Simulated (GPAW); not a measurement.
# WS₂: electron bands

Tungstenite (WS₂), trigonal, space group R3m (No. 160), a = 3.158 Å and c = 18.490 Å. These bands were calculated in GPAW with the LDA functional (a plane-wave cutoff of 450 eV). Dots are the computed points. Zero is the top of the valence band.

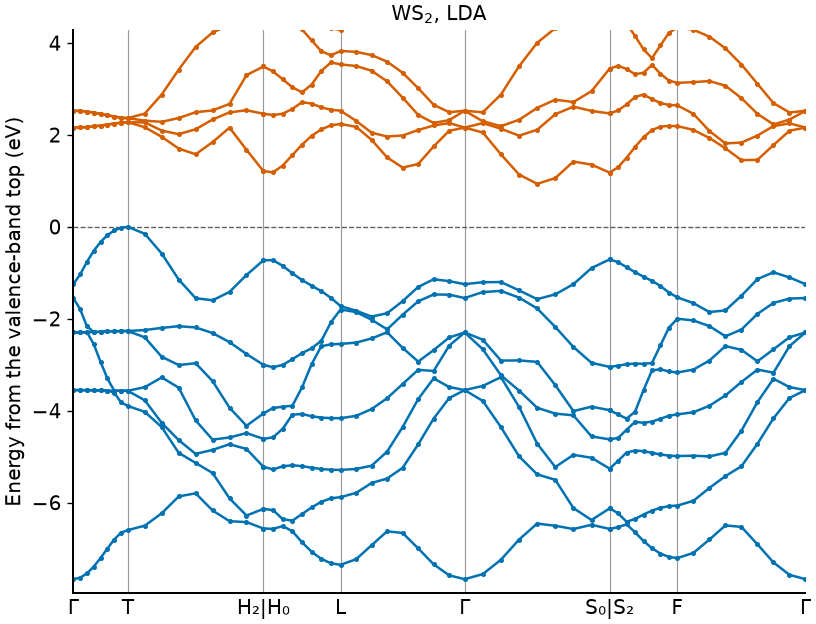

On the lines shown, the highest filled state is at T, the lowest empty one between Γ and S₀ (about 50 % of the way from Γ). The gap between them is 0.94 eV and indirect; the smallest vertical gap is 1.89 eV, at S₀. The top valence bands (7 of them) reach down to −7.7 eV. LDA as a rule gives too small a gap, so the measured one is probably larger. No spin–orbit coupling is included, which for W changes the bands noticeably.

| point | highest filled (eV) | lowest empty (eV) | difference (eV) |
| --- | --- | --- | --- |
| Γ | −1.25 | 2.16 | 3.41 |
| T | 0.00 | 2.28 | 2.28 |
| H₂ | −0.73 | 1.21 | 1.94 |
| H₀ | −0.73 | 1.21 | 1.94 |
| L | −1.73 | 2.24 | 3.96 |
| S₀ | −0.71 | 1.18 | 1.89 |
| S₂ | −0.71 | 1.18 | 1.89 |
| F | −1.54 | 2.19 | 3.73 |

Wall times in the study that this comes from, which may hold more runs than are used here (GPAW, LDA, WS2, 3 atoms, cutoff 450 eV), all on 4 MPI ranks of Intel Xeon Platinum 8375C at 2.90GHz (Ice Lake), shared host:

| run | k-mesh | wall time |
| --- | --- | --- |
| SCF | 8×8×8 | 14 s |
| bands | – | 11 s |

Each time is that of one step. Some steps read the files of earlier runs, which need not all be listed here.
